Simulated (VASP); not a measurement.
# The band structure of BaZnAsF

BaZnAsF, tetragonal, space group P4/nmm (No. 129); a = 4.212 Å and c = 9.469 Å. The bands below were calculated in VASP with the PBEsol functional (5 × 5 × 3 k-points). Dots are the computed points. Zero is the top of the valence band.

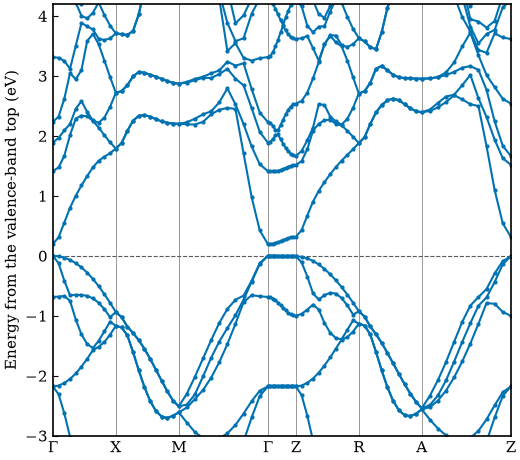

Both band edges lie at Γ on this path. The smallest gap on the path, 0.20 eV, is a vertical one to within 0.01 eV. PBEsol as a rule gives too small a gap, so the measured one is probably larger. The run leaves out spin–orbit coupling, which splits some of these bands by up to a few tenths of an eV.

| point | highest filled (eV) | lowest empty (eV) | difference (eV) |
| --- | --- | --- | --- |
| Γ | 0.00 | 0.20 | 0.20 |
| X | −0.94 | 1.79 | 2.73 |
| M | −2.51 | 2.20 | 4.71 |
| Z | −0.01 | 0.32 | 0.32 |
| R | −0.93 | 1.88 | 2.81 |
| A | −2.54 | 2.39 | 4.94 |

The run (VASP, SCF and bands, PBEsol, BaZnAsF, 8 atoms, k-mesh 5×5×3, cutoff 520 eV) took 83 s on 4 MPI ranks of AMD EPYC 9R45 (Zen 5), shared host.
